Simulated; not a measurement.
# Cs₃Pb₂Br₇: electron bands

A slab with the composition Cs₃Pb₂Br₇, 12.1 Å thick; a = 5.870 Å in the plane. These bands were computed with PBE and spin–orbit coupling (a plane-wave cutoff of 420 eV and 8 × 8 × 1 k-points). Zero is the top of the valence band.

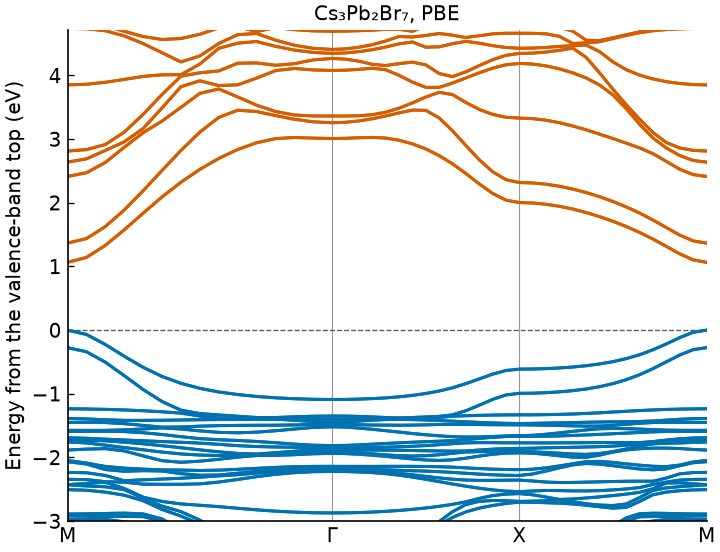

Both band edges lie at M on this path. The gap is 1.06 eV and direct on this path, to within 0.01 eV. Gaps from PBE tend to fall short of measured ones, often by a third or more.

Measured cost: 17 min on 4 threads of Arm Neoverse V2, shared host (SCF, fields at the nuclei and bands, PBE, spin-orbit, Cs3Pb2Br7, 12 atoms, k-mesh 8×8×1, cutoff 420 eV).
